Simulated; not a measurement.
## Run report: C3H9O3Sm, single-point calculation

C3H9O3Sm (Sm(OMe)3), multiplicity 6, computed with ROKS r2SCANh-d3bj/def2-mTZVPP.

The geometry comes from this level: PBE-D4/def2-SVP.

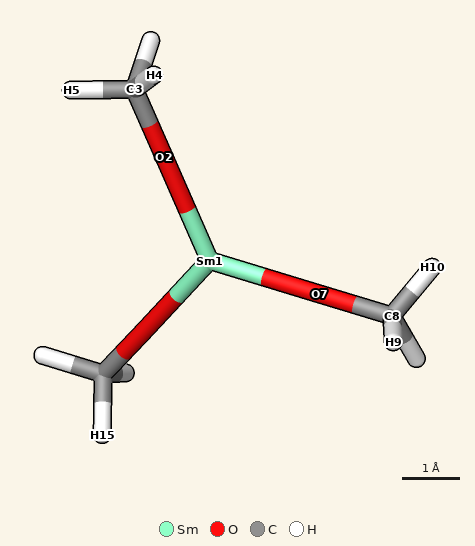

*The structure (stick view, seen at a tilt; atoms are numbered from 1 in the order of the input). Sticks mark near contacts.*

Bond lengths as drawn: C–H 1.12 Å, C–O 1.38 Å and O–Sm 2.12 Å.

### The input
```yaml
crystal:
  periodic: [false, false, false]
  atoms:
    - {symbol: Sm, position_ang: [0.003119, -0.008060, -0.021355]}
    - {symbol: O, position_ang: [2.021518, 0.285935, 0.559468]}
    - {symbol: C, position_ang: [3.336851, 0.475245, 0.946689]}
    - {symbol: H, position_ang: [3.949058, 0.970058, 0.150676]}
    - {symbol: H, position_ang: [3.853217, -0.488393, 1.188207]}
    - {symbol: H, position_ang: [3.425869, 1.118055, 1.858890]}
    - {symbol: O, position_ang: [-0.951766, 1.403515, -1.284512]}
    - {symbol: C, position_ang: [-1.581949, 2.327484, -2.100010]}
    - {symbol: H, position_ang: [-1.326367, 2.188345, -3.181138]}
    - {symbol: H, position_ang: [-1.305708, 3.381765, -1.843612]}
    - {symbol: H, position_ang: [-2.697626, 2.267818, -2.029240]}
    - {symbol: O, position_ang: [-1.065603, -1.697469, 0.686266]}
    - {symbol: C, position_ang: [-1.755823, -2.800469, 1.158235]}
    - {symbol: H, position_ang: [-1.079761, -3.553790, 1.636856]}
    - {symbol: H, position_ang: [-2.304079, -3.341132, 0.345677]}
    - {symbol: H, position_ang: [-2.520972, -2.528887, 1.928903]}
basis:
  gaussian: {orbitals: def2-mTZVPP, final_grid: {core_spheres: 20, valence_spheres: 16, degree: 47}}
magnetization: {spin_polarized: false, initial_magnetization: 5}
hamiltonian: {xc: {name: r2SCANh}, dispersion: d3bj}
scf: {omitted_lower_state_checks: [starts]}
```

Run on 4 threads of Intel Xeon @ 2.50GHz, 180 GiB of memory available, shared host.

Run as:
```bash
dft run in.yaml --threads 4 --pin off --events-out ev --progress --plain --max-ram 6963MiB
```

### Log
```
Warning: the engine holds no damping parameters fitted to this dispersion correction and functional, so the run takes those fitted to r2scanh beside the three-body term, which d3bj leaves out (hamiltonian.dispersion, under Limitations)
Functional definition: r2SCANh
  name "r2SCANh"
  cite "Bursch, Neugebauer, Ehlert & Grimme, J. Chem. Phys. 156, 134105 (2022) doi:10.1063/5.0086040"
  cite "Furness, Kaplan, Ning, Perdew & Sun, J. Phys. Chem. Lett. 11, 8208 (2020) doi:10.1021/acs.jpclett.0c02405"
  cite "Furness, Kaplan, Ning, Perdew & Sun, J. Phys. Chem. Lett. 11, 9248 (2020) doi:10.1021/acs.jpclett.0c03077"
  parent r2scan
  parameter a = 0.1
  parameter k0 = 0.174
  parameter k1 = 0.065
  parameter a1 = 4.9479
  exchange = (1 - a)*r2scan_x(k0 = k0, k1 = k1, a1 = a1) + a*exact_x
  correlation = r2scan_c
these checks for a lower state are left out or cut short: starts
basis functions trapped inside cores are left out: 1
2298 factors; their error is unknown
mean field evaluation 1: about -27270.1114 eV, gradient 1.3e2 eV
mean field evaluation 2: about -25651.7338 eV, gradient 1.2e3 eV
mean field evaluation 4: about -27113.7831 eV, gradient 3.7e2 eV
mean field evaluation 8: about -27301.7822 eV, gradient 3.6e0 eV
mean field evaluation 16: about -27303.8983 eV, gradient 4.6e-1 eV
mean field evaluation 32: about -27303.9282 eV, gradient 1.4e-4 eV
mean field -27303.92823194 eV, -1003.4008552564 hartree, gradient 9.3e-6 eV, S^2 8.750000; 0 other end points of the search recorded, 0 dependent functions left out
reference -27303.92827024 eV, -1003.4008566641 hartree; 45, 40 occupied and 197, 202 virtual orbitals, 2298 factors
Total energy: -27304.01129942 eV, -1003.4039079302 hartree
Checks for a lower state left out: starts
```

### Results in brief

```csv
quantity,value
outcome,converged
total energy,−27304.0113 eV
mean-field energy,−27303.9283 eV
dispersion energy,−0.0830 eV
⟨S²⟩,8.750
SCF solution under orbital rotations,stable
wall time,5.8 min (CPU time 23 min)
peak memory,2.1 GiB
```

### Notes

Warnings of the run: the dispersion correction has no parameters fitted for this combination and takes those fitted for R2SCANH with other terms.
